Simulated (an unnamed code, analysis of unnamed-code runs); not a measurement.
# Charge state 0 of V_Na in Na2MoO4 (Fd-3m)

How does the lattice of Na2MoO4 (Fd-3m) respond to V_Na at charge 0, and which states lie at the filling edge? The model is a cell of 56 host atoms with 1 Na taken out.

Method: plane-wave PAW DFT, PBEsol; relaxation and single points of a defect supercell, in the unnamed code.

## 1. Set-up

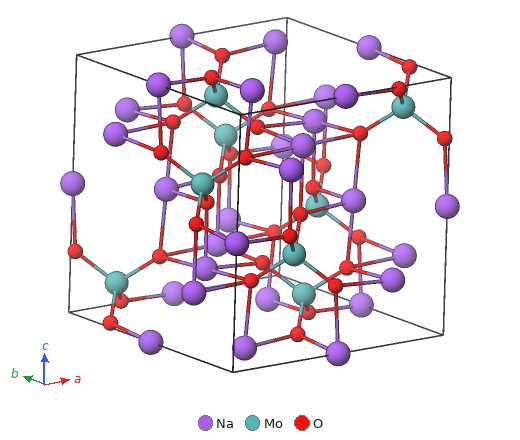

The starting structure, seen slightly off an axis (sodium purple, molybdenum teal, oxygen red). Some periodic images of atoms are drawn too.

The cell holds 55 atoms: 15 Na, 8 Mo and 32 O. Cell: a = 9.086 Å, b = 9.086 Å, c = 9.086 Å, α = 90.0°, β = 90.0°, γ = 90.0°. It derives from Na2MoO4 (space group Fd-3m). Nearest the centre at fractional (0.375, 0.625, 0.875): O24 at 2.39 Å, O33 at 2.39 Å, O43 at 2.39 Å, O53 at 2.39 Å, O29 at 2.39 Å, O49 at 2.39 Å, Na7 at 3.21 Å, Na4 at 3.21 Å.

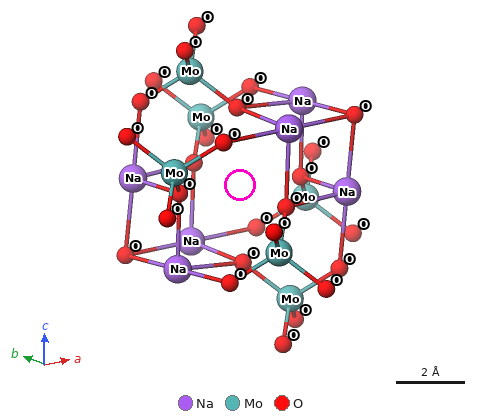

The atoms within 5 Å of the centre. A ring marks the centre wherever it is empty.

Screening for the image-charge correction: ε∞ = 2.94, ε0 = 6.43, from a response run on this crystal (DFPT, PBEsol) at that run's own cell.

The cell's shortest repeat is 9.1 Å.

The run is spin-polarised, with the moment locked to 1 μB.

## 2. Relaxation, PBEsol

Each atom starts 0.05 Å or so off its site in a random direction: a symmetric start keeps its symmetry, and would miss off-centre moves and Jahn–Teller distortions. Forces are taken at the zone centre alone. The electron count is odd, so at least one spin is unpaired; this run locks the moment at 1 μB.

Contents of q0_M1.relax_smeared/input.yaml:

```yaml
crystal:
  lattice:
    - [9.08573038, 0.0, 0.0]
    - [0.0, 9.08573038, 0.0]
    - [0.0, 0.0, 9.08573038]
  atoms:
    - { symbol: Na, position: [0.125, 0.125, 0.125] }
    - { symbol: Na, position: [0.125, 0.625, 0.625] }
    - { symbol: Na, position: [0.625, 0.125, 0.625] }
    - { symbol: Na, position: [0.625, 0.625, 0.125] }
    - { symbol: Na, position: [0.125, 0.375, 0.375] }
    - { symbol: Na, position: [0.125, 0.875, 0.875] }
    - { symbol: Na, position: [0.625, 0.375, 0.875] }
    - { symbol: Na, position: [0.625, 0.875, 0.375] }
    - { symbol: Na, position: [0.375, 0.375, 0.125] }
    - { symbol: Na, position: [0.375, 0.875, 0.625] }
    - { symbol: Na, position: [0.875, 0.375, 0.625] }
    - { symbol: Na, position: [0.875, 0.875, 0.125] }
    - { symbol: Na, position: [0.375, 0.125, 0.375] }
    - { symbol: Na, position: [0.375, 0.625, 0.875] }
    - { symbol: Na, position: [0.875, 0.125, 0.875] }
    - { symbol: Na, position: [0.875, 0.625, 0.375] }
    - { symbol: Mo, position: [0.0, 0.0, 0.5] }
    - { symbol: Mo, position: [0.0, 0.5, 0.0] }
    - { symbol: Mo, position: [0.5, 0.0, 0.0] }
    - { symbol: Mo, position: [0.5, 0.5, 0.5] }
    - { symbol: Mo, position: [0.25, 0.25, 0.75] }
    - { symbol: Mo, position: [0.25, 0.75, 0.25] }
    - { symbol: Mo, position: [0.75, 0.25, 0.25] }
    - { symbol: Mo, position: [0.75, 0.75, 0.75] }
    - { symbol: O, position: [0.36275759, 0.36275759, 0.86275759] }
    - { symbol: O, position: [0.36275759, 0.86275759, 0.36275759] }
    - { symbol: O, position: [0.86275759, 0.36275759, 0.36275759] }
    - { symbol: O, position: [0.86275759, 0.86275759, 0.86275759] }
    - { symbol: O, position: [0.38724241, 0.11275759, 0.11275759] }
    - { symbol: O, position: [0.38724241, 0.61275759, 0.61275759] }
    - { symbol: O, position: [0.88724241, 0.11275759, 0.61275759] }
    - { symbol: O, position: [0.88724241, 0.61275759, 0.11275759] }
    - { symbol: O, position: [0.11275759, 0.11275759, 0.38724241] }
    - { symbol: O, position: [0.11275759, 0.61275759, 0.88724241] }
    - { symbol: O, position: [0.61275759, 0.11275759, 0.88724241] }
    - { symbol: O, position: [0.61275759, 0.61275759, 0.38724241] }
    - { symbol: O, position: [0.11275759, 0.38724241, 0.11275759] }
    - { symbol: O, position: [0.11275759, 0.88724241, 0.61275759] }
    - { symbol: O, position: [0.61275759, 0.38724241, 0.61275759] }
    - { symbol: O, position: [0.61275759, 0.88724241, 0.11275759] }
    - { symbol: O, position: [0.13724241, 0.13724241, 0.86275759] }
    - { symbol: O, position: [0.13724241, 0.63724241, 0.36275759] }
    - { symbol: O, position: [0.63724241, 0.13724241, 0.36275759] }
    - { symbol: O, position: [0.63724241, 0.63724241, 0.86275759] }
    - { symbol: O, position: [0.13724241, 0.36275759, 0.63724241] }
    - { symbol: O, position: [0.13724241, 0.86275759, 0.13724241] }
    - { symbol: O, position: [0.63724241, 0.36275759, 0.13724241] }
    - { symbol: O, position: [0.63724241, 0.86275759, 0.63724241] }
    - { symbol: O, position: [0.38724241, 0.38724241, 0.38724241] }
    - { symbol: O, position: [0.38724241, 0.88724241, 0.88724241] }
    - { symbol: O, position: [0.88724241, 0.38724241, 0.88724241] }
    - { symbol: O, position: [0.88724241, 0.88724241, 0.38724241] }
    - { symbol: O, position: [0.36275759, 0.13724241, 0.63724241] }
    - { symbol: O, position: [0.36275759, 0.63724241, 0.13724241] }
    - { symbol: O, position: [0.86275759, 0.13724241, 0.13724241] }
    - { symbol: O, position: [0.86275759, 0.63724241, 0.63724241] }
  supercell: [1, 1, 1]
  defects: [{ vacancy: 13 }]
basis:
  ecutwfc: 420
  xc_grid: 2
hamiltonian:
  xc: pbesol
kpoints:
  mp_grid: { grid: [1, 1, 1] }
magnetization:
  spin_polarized: true
  initial_magnetization: 1
  spin_locking: { lock_magnetization: hard }
scf:
  occupations: { method: fermi_dirac, width: 0.01 }
  max_iter: 100
output:
  forces: true
  charged_corrections: { epsilon: 2.94, static_epsilon: 6.43 }
relax:
  f_tol: 0.01
  max_steps: 80
  random_displacement: { amplitude: 0.05, seed: 5385 }
checkpoint:
  write: "../q0_M1.relax_smeared.run"
  compress: false
  write_wavefunctions: true
  write_every: 100000
```

Command:

```console
dft run input.yaml --threads 4 --pin off --max-ram 7536MiB --backend cpu --events-out ev --progress --plain --runs-dir out
```

Numbers of over 12 decimals in the logs are rounded to 6 here.

What it wrote:

```text
[... repeated set-up lines and file paths are left out, and long positions are rounded to six places ...]
Engine: dft, aarch64-unknown-linux-gnu
Pseudopotentials: kind: paw
Pseudopotential: Na, paw, valence charge 9, recommended cutoff 420 eV (normal), Na.paw
Pseudopotential: Mo, paw, valence charge 14, recommended cutoff 420 eV (normal), Mo.paw
Pseudopotential: O, paw, valence charge 6, recommended cutoff 420 eV (normal), O.paw
Functional definition: PBEsol
  exchange = pbesol_x
  correlation = pbesol_c
Crystal: 55 atoms, lattice volume = 750.032 Å³
Basis set: ecut = 420 eV, 14771 PW (Γ), exchange–correlation on 128×128×128 points (8 copies of the dense FFT grid, shifted against one another)
Bands: 275, of which v1, the nominal top of the filled ones, is band 220 counted from 1 (219 counted from 0)
Symmetry: 1 space group operations
k-points: 1
Non-local potential: Na, projectors of the file, l = 0: 3, l = 1: 2, l = 2: 1
Non-local potential: Mo, projectors of the file, l = 0: 3, l = 1: 2, l = 2: 2, l = 3: 1
Non-local potential: O, projectors of the file, l = 0: 2, l = 1: 2, l = 2: 1
PAW form: soft (Blöchl's): semilocal exchange-correlation on the pseudo side does not see the compensation charge
PAW frozen core: Na, regenerated for the run's functional, and the local potential with it (the file was generated under x = pbe(κ = 0.804, μ = 0.219515), c = pbe(β = 0.066725))
PAW frozen core: Mo, regenerated for the run's functional, and the local potential with it (the file was generated under x = pbe(κ = 0.804, μ = 0.219515), c = pbe(β = 0.066725))
PAW frozen core: O, regenerated for the run's functional, and the local potential with it (the file was generated under x = pbe(κ = 0.804, μ = 0.219515), c = pbe(β = 0.066725))
PAW one-centre angular grid: Na, 110 points (default); XC on 64 Gauss nodes
PAW one-centre angular grid: Mo, 590 points (default); XC on 64 Gauss nodes
PAW one-centre angular grid: O, 110 points (default); XC on 64 Gauss nodes
Initial density: superposition of atomic densities (chi_scale 0.1, normalization cell, long waves kept (reshape's long-wave potential 0.39 eV rms))
Starting moments: Σ|m| = 1 μB on 55 of 55 sites
Initial wavefunctions: pseudopotential atomic-orbital guess
Functional: x = pbesol(κ = 0.804, μ = 0.123457), c = pbesol(β = 0.046)
SCF iter   1: F=—  HF=-79261.295409 eV  |F-HF|=—  |Δ(HF+E_count)|=         —  Δρ=4.33e-2 (↑4.23e-2 ↓4.33e-2)  dr2=8.41e1  dr2_m=1.09e-1  M=1.000 μB ∫|m|=1.019 μB  β_m=0.30  ethr=3.10e-3  ⟨swp⟩=6.0  Hψ=2006  notcnv=0
preconditioner: auto → Resta (q_TF=auto, 2.495 Å⁻¹)  ε∞=4.5  [insulator: Δε(μ)=0.091 eV  Ē_g=11.641 eV  σ=0.010 eV  W_gap=0.98  n_scr=202 (ndim 8)  ℏωp=21.7 eV  f_vac=0.009  D(μ)=2.44/eV (n_scr^D=6)  ε∞_Penn≈4.5]
spin=Collinear: Resta preconditioning applied to the charge; magnetization (m = ρ↑ − ρ↓) channel mixes plain (no charge-response kernel on spin).
SCF iter   2: F=—  HF=-79271.421702 eV  |F-HF|=—  |Δ(HF+E_count)|=    1.01e1  Δρ=2.84e-2 (↑2.80e-2 ↓2.84e-2)  dr2=3.87e1  dr2_m=5.63e-2  M=1.000 μB ∫|m|=1.022 μB  β_m=0.58  ethr=3.10e-3  ⟨swp⟩=2.0  Hψ=990  notcnv=0  defer=100
SCF iter   3: F=—  HF=-79293.409174 eV  |F-HF|=—  |Δ(HF+E_count)|=    2.20e1  Δρ=8.28e-3 (↑7.65e-3 ↓8.28e-3)  dr2=2.79e0  dr2_m=2.28e-2  M=1.000 μB ∫|m|=1.136 μB  β_m=0.72  ethr=3.10e-3  ⟨swp⟩=3.0  Hψ=994  notcnv=0  defer=100
SCF iter   4: F=—  HF=-79292.926119 eV  |F-HF|=—  |Δ(HF+E_count)|=   4.83e-1  Δρ=3.18e-3 (↑2.63e-3 ↓3.18e-3)  dr2=2.69e-1  dr2_m=1.14e-2  M=1.000 μB ∫|m|=1.214 μB  β_m=0.79  ethr=6.35e-4  ⟨swp⟩=4.0  Hψ=778  notcnv=0  defer=92
SCF iter   5: F=—  HF=-79293.040040 eV  |F-HF|=—  |Δ(HF+E_count)|=         —  Δρ=1.31e-3 (↑1.18e-3 ↓1.31e-3)  dr2=4.08e-2  dr2_m=1.98e-3  M=1.000 μB ∫|m|=1.236 μB  β_m=0.79  ethr=6.13e-5  ⟨swp⟩=4.5  Hψ=963  notcnv=0  defer=92
SCF iter   6: F=—  HF=-79293.046032 eV  |F-HF|=—  |Δ(HF+E_count)|=   5.99e-3  Δρ=5.05e-4 (↑4.60e-4 ↓5.05e-4)  dr2=6.65e-3  dr2_m=2.00e-4  M=1.000 μB ∫|m|=1.238 μB  β_m=0.90  ethr=9.30e-6  ⟨swp⟩=3.0  Hψ=767  notcnv=0  defer=92
SCF iter   7: F=—  HF=-79293.050337 eV  |F-HF|=—  |Δ(HF+E_count)|=   4.31e-3  Δρ=2.06e-4 (↑1.97e-4 ↓2.06e-4)  dr2=7.52e-4  dr2_m=3.29e-5  M=1.000 μB ∫|m|=1.240 μB  β_m=0.89  ethr=1.52e-6  ⟨swp⟩=3.0  Hψ=804  notcnv=0  defer=92
SCF iter   8: F=—  HF=-79293.050660 eV  |F-HF|=—  |Δ(HF+E_count)|=   3.23e-4  Δρ=8.01e-5 (↑6.82e-5 ↓8.01e-5)  dr2=1.24e-4  dr2_m=6.10e-6  M=1.000 μB ∫|m|=1.240 μB  β_m=0.89  ethr=1.71e-7  ⟨swp⟩=2.0  Hψ=814  notcnv=0  defer=92
SCF iter   9: F=—  HF=-79293.050739 eV  |F-HF|=—  |Δ(HF+E_count)|=   7.91e-5  Δρ=3.08e-5 (↑2.19e-5 ↓3.08e-5)  dr2=2.12e-5  dr2_m=1.42e-6  M=1.000 μB ∫|m|=1.240 μB  β_m=0.95  ethr=2.82e-8  ⟨swp⟩=2.0  Hψ=803  notcnv=0  defer=92
SCF iter  10: F=—  HF=-79293.050758 eV  |F-HF|=—  |Δ(HF+E_count)|=   1.87e-5  Δρ=1.08e-5 (↑9.66e-6 ↓1.08e-5)  dr2=4.17e-6  dr2_m=6.20e-8  M=1.000 μB ∫|m|=1.240 μB  β_m=0.97  ethr=4.82e-9  ⟨swp⟩=2.0  Hψ=920  notcnv=0  defer=92
SCF iter  11: F=—  HF=-79293.050762 eV  |F-HF|=—  |Δ(HF+E_count)|=   4.36e-6  Δρ=9.79e-6 (↑5.90e-6 ↓9.79e-6)  dr2=1.56e-6  dr2_m=9.99e-8  M=1.000 μB ∫|m|=1.239 μB  β_m=0.92  ethr=9.49e-10  ⟨swp⟩=2.0  Hψ=806  notcnv=0  defer=92
SCF iter  12: F=—  HF=-79293.050763 eV  |F-HF|=—  |Δ(HF+E_count)|=   8.85e-7  Δρ=3.17e-6 (↑2.83e-6 ↓3.17e-6)  dr2=2.25e-7  dr2_m=1.57e-8  M=1.000 μB ∫|m|=1.239 μB  β_m=0.94  ethr=3.56e-10  ⟨swp⟩=2.0  Hψ=805  notcnv=0  defer=92
SCF iter  13: F=—  HF=-79293.050763 eV  |F-HF|=—  |Δ(HF+E_count)|=   2.19e-7  Δρ=6.03e-6 (↑1.38e-6 ↓6.03e-6)  dr2=5.32e-7  dr2_m=4.86e-8  M=1.000 μB ∫|m|=1.239 μB  β_m=0.93  ethr=5.12e-11  ⟨swp⟩=1.0  Hψ=1448  notcnv=0
SCF iter  14: F=-79293.050763 eV  HF=-79293.050763 eV  |F-HF|=5.31e-8  |Δ(HF+E_count)|=   8.02e-9  Δρ=2.48e-6 (↑6.89e-7 ↓2.48e-6)  dr2=6.82e-8  dr2_m=8.84e-9  M=1.000 μB ∫|m|=1.239 μB  ethr=5.12e-11  ⟨swp⟩=2.0  Hψ=979  notcnv=0
SCF 1 converged in 14 iterations: F = -79293.050763 eV  dr2 = 6.82e-8
  greatest PAW one-centre occupation: 0.999 electrons in one spin orbital (limit 2), on the Na atom at site 0 (counted from 0), in its partial waves of l = 0
relax step   1: F+E_penalty+E_count = -79293.05076322 eV  Δ(F+E_penalty+E_count) = +0.000e0 eV  max|allowed force component| = 3.636e0 eV/Å  Δτ_max = 0.0000 Å  (14 SCF iters, dr2 threshold 2.50e-6 eV, accepted)
[... the SCF cycles and remarks between the steps are left out from here to the last step ...]
relax step   2: F+E_penalty+E_count = -79294.33110486 eV  Δ(F+E_penalty+E_count) = -1.280e0 eV  max|allowed force component| = 9.686e-1 eV/Å  Δτ_max = 0.1253 Å  (14 SCF iters, dr2 threshold 1.00e-4 eV, accepted)
relax step   3: F+E_penalty+E_count = -79294.49743696 eV  Δ(F+E_penalty+E_count) = -1.663e-1 eV  max|allowed force component| = 1.130e-1 eV/Å  Δτ_max = 0.0922 Å  (7 SCF iters, dr2 threshold 5.86e-5 eV, accepted)
relax step   4: F+E_penalty+E_count = -79294.50858223 eV  Δ(F+E_penalty+E_count) = -1.115e-2 eV  max|allowed force component| = 6.566e-2 eV/Å  Δτ_max = 0.0310 Å  (8 SCF iters, dr2 threshold 7.98e-7 eV, accepted)
relax step   5: F+E_penalty+E_count = -79294.50994120 eV  Δ(F+E_penalty+E_count) = -1.359e-3 eV  max|allowed force component| = 8.732e-3 eV/Å  Δτ_max = 0.0105 Å  (7 SCF iters, dr2 threshold 2.69e-7 eV, accepted)
iter 1 solved again at ethr=4.50e-12 eV; its pass at ethr=3.10e-3 eV (dr2=1.98e-8 eV) is discarded
SCF iter   1: F=—  HF=-79294.509941 eV  |F-HF|=—  |Δ(HF+E_count)|=         —  Δρ=1.05e-6 (↑6.15e-7 ↓1.05e-6)  dr2=1.98e-8  dr2_m=1.56e-9  M=1.000 μB ∫|m|=1.246 μB  β_m=0.65  ethr=4.50e-12  ⟨swp⟩=1.0  Hψ=1488  notcnv=0  defer=90
SCF iter   2: F=-79294.509941 eV  HF=-79294.509941 eV  |F-HF|=1.08e-8  |Δ(HF+E_count)|=   8.45e-9  Δρ=1.14e-6 (↑4.34e-7 ↓1.14e-6)  dr2=1.89e-8  dr2_m=1.81e-9  M=1.000 μB ∫|m|=1.246 μB  ethr=4.50e-12  ⟨swp⟩=1.0  Hψ=1275  notcnv=0
the starting moments were not kept: 6 of 55 ended reversed and 0 kept their direction, counting a site from 0.1 of the cell's largest site moment. [...]
SCF 6 converged in 2 iterations: F = -79294.509941 eV  dr2 = 1.89e-8
relax step   6: F+E_penalty+E_count = -79294.50994127 eV  Δ(F+E_penalty+E_count) = -7.535e-8 eV  max|allowed force component| = 8.715e-3 eV/Å  Δτ_max = 0.0000 Å  (2 SCF iters, accepted)
NSCF: frozen V_eff on 1 k-points
the band table was solved once a step of the walk had ended and its energy, with any forces and stress, was formed, with the checks that follow a solve (1963 applications of the Hamiltonian). They found nothing against the state; [...]
SCF converged after 2 iterations
Magnetization: 1.0000 μB (220.0000 up, 219.0000 down)
Absolute magnetization: 1.2460 μB (∫|ρ↑−ρ↓|, with the PAW one-centre terms)
Spin contamination: 0.0010 ħ² per cell (⟨S²⟩ above its minimum at these occupations)
Per-site moments (μB) at R_I (Å): [(-3.8699118702626934e-5, 0.981569), (-2.8175028809929374e-5, 0.962634), (-3.8481023290994316e-5, 0.981563), [... 52 left out ...]
Free energy (F): -79294.509941 eV
Harris-Foulkes:  -79294.509941 eV  (|F-HF|=1.08e-8)
Internal energy: -79294.492959 eV  (E = F + TS)
E sigma→0 (E₀):  -79294.501450 eV
Entropy (-TS):   -0.016982 eV (-0.309 meV/atom)
Fermi energy:    3.956330 (↑ 6.145029, ↓ 3.956330) eV
--- Per-component energies (eV) ---
  E_band       = -5473.298930
  E_kinetic    = 10896.463978
  E_local      = -41730.317790  (includes V_loc(G=0)·N_el)
  E_nonlocal   = 4428.858265
  E_hartree    = 14670.608673
  E_xc         = -4349.172945
  E_vxc        = -5539.078824  (∫ρ·V_xc dr)
  E_paw        = -33813.761286  (= ΣΔE_a)
  E_vpaw       = -2870.524751  (= ΣTr[D̂ρ^β])
  E_aug_tail   = 0.079974  (compensation charges beyond the density's cutoff)
  E_ewald      = -29400.875843
  E_core_change = 3.624014  (= ΣΔE_core)
  E_smearing   = -0.016982  (= −TS)
  E_closure    = -0.000000  (closes the sum)
  Σ components = -79294.509941   (vs F -79294.509941, Δ=0.00e0)
--- Forces (eV/Å), atoms counted from 1 ---
  atom   1  Na    -0.00039954    -0.00005233    -0.00015084
  atom   2  Na    -0.00028814     0.00064279     0.00022332
  [... 1 atom left out ...]
  atom   4  Na     0.00090712    -0.00106081     0.00157723
  [... 1 atom left out ...]
  atom   6  Na    -0.00158671     0.00183794    -0.00130376
  atom   7  Na     0.00092505    -0.00175147     0.00124419
  [... 16 atoms left out ...]
  atom  24  O      0.00297427     0.00219942     0.00313178
  [... 4 atoms left out ...]
  atom  29  O     -0.00064947     0.00050548     0.00217634
  [... 3 atoms left out ...]
  atom  33  O      0.00049067    -0.00055004    -0.00059154
  [... 9 atoms left out ...]
  atom  43  O     -0.00238835    -0.00033911     0.00045397
  [... 5 atoms left out ...]
  atom  49  O     -0.00139619    -0.00268893    -0.00182870
  [... 3 atoms left out ...]
  atom  53  O     -0.00137341     0.00263520     0.00006081
  [... 2 atoms left out ...]
  max |Σ_I F_I| component: 4.13e-5 eV/Å
--- Band table (eV) ---
  k-point 0 ↑: bands = ["-56.2795", "-56.2792", "-56.2326", "-56.2323", [... 267 left out ...] "14.0017", "14.0479", "14.0481", "14.0981"]
  k-point 0 ↓: bands = ["-56.2855", "-56.2852", "-56.2419", "-56.2416", [... 267 left out ...] "14.0068", "14.0554", "14.0555", "14.1051"]
--- Relaxed structure (6 steps of the walk, 6 accepted, 0 SCFs on fresh bases) ---
  F+E_penalty+E_count = -79294.50994127 eV   max|allowed force component| = 8.715e-3 eV/Å
  atoms:
    - { symbol: Na, position: [0.126202, 0.125142, 0.124057] }
    - { symbol: Na, position: [0.135551, 0.619831, 0.635268] }
    [... 1 atom left out ...]
    - { symbol: Na, position: [0.614886, 0.630512, 0.114616] }
    [... 1 atom left out ...]
    - { symbol: Na, position: [0.135601, 0.864814, 0.880395] }
    - { symbol: Na, position: [0.614962, 0.385492, 0.869544] }
    [... 16 atoms left out ...]
    - { symbol: O, position: [0.360821, 0.349571, 0.860489] }
    [... 4 atoms left out ...]
    - { symbol: O, position: [0.389692, 0.610719, 0.599205] }
    [... 3 atoms left out ...]
    - { symbol: O, position: [0.099606, 0.610708, 0.889442] }
    [... 9 atoms left out ...]
    - { symbol: O, position: [0.650969, 0.639609, 0.860559] }
    [... 5 atoms left out ...]
    - { symbol: O, position: [0.389674, 0.900784, 0.889420] }
    [... 3 atoms left out ...]
    - { symbol: O, position: [0.360756, 0.639525, 0.150692] }
    [... 2 atoms left out ...]
```

It took 61 s on 4 threads of Arm Neoverse V2, shared host; peak memory 1.5 GiB; 3.8 min of CPU time.

Step by step:

```tsv
step	energy less that of the first step (eV)	largest force component (eV/Å)
1	0.0000	3.6357
2	-1.2803	0.9686
3	-1.4467	0.1130
4	-1.4578	0.0657
5	-1.4592	0.0087
6	-1.4592	0.0087
```

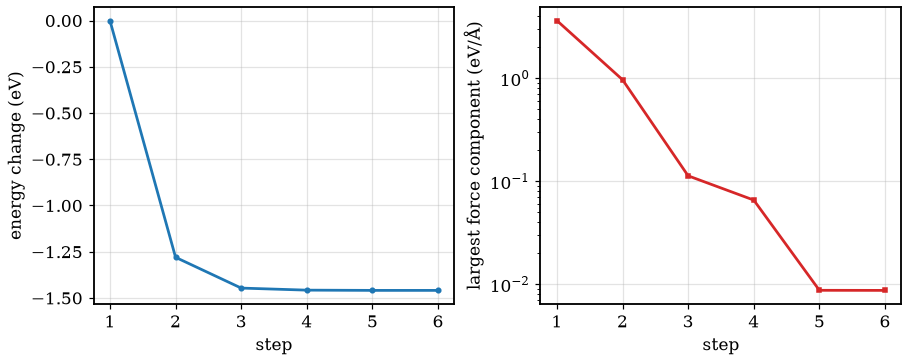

Energy and largest force along the relaxation.

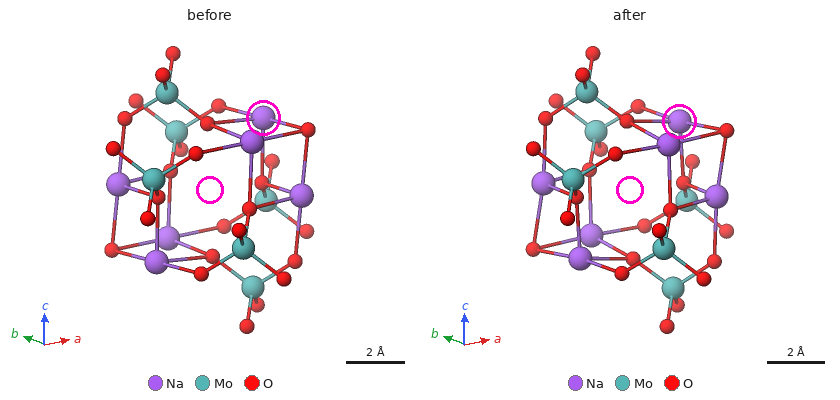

Before and after: the atoms that start within 5 Å of the centre. Na4, which moves most, is ringed if it is among them. A ring with no atom in it marks the empty centre.

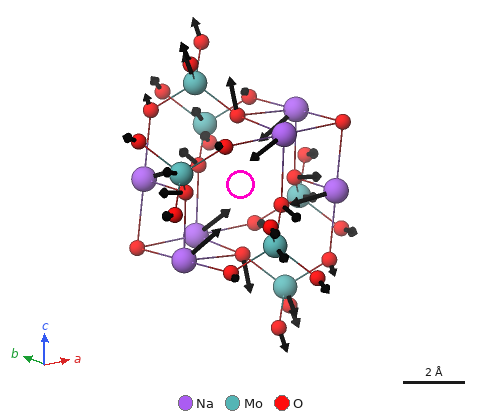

Displacements in the relaxation from the typed sites near the centre, exaggerated, the mean shift taken out; the longest in the cell stands for 0.14 Å. A ring marks the centre wherever it is empty.

The atoms that moved most (Å, from the sites as typed, ahead of the random displacement, the mean shift of all atoms taken out):

```tsv
atom	dx	dy	dz	length
Na4	-0.094	0.049	-0.094	0.142
Na6	0.094	-0.094	0.049	0.142
Na10	0.049	-0.094	0.094	0.142
Na7	-0.094	0.094	-0.049	0.141
Na9	-0.049	0.093	-0.094	0.141
Na2	0.093	-0.048	0.094	0.141
O29	0.020	-0.020	-0.123	0.126
O53	-0.021	0.019	0.122	0.126
```

The largest force component ends at 0.0087 eV/Å, within the tolerance of 0.01 eV/Å. The energy fell by 1.46 eV, counted from the randomly displaced start.

Neighbours of the ideal centre at the end:

```tsv
atom	distance (Å)
O33	2.509
O24	2.509
O53	2.512
O49	2.513
O29	2.513
O43	2.514
Na2	3.079
Na6	3.079
Na9	3.079
Na7	3.081
Na4	3.081
Na10	3.081
```

[end of part 1 of 2]

[Logs are printed without paths, hosts, clocks, repeated set-up lines and the standing remarks that a program may print on its own settings, such as how far it seeks lower states.]

[Hosts, paths, dates, database ids (printed as entryN), source tags and the programs' standing remarks are cut or masked in the printed files.]

[A defect's name tells the site on which it was built; relaxed atoms can leave that site.]

[For some hosts the program warned that the k-mesh of the response run may be too coarse for force constants and the static dielectric constant; such warnings are not shown here.]
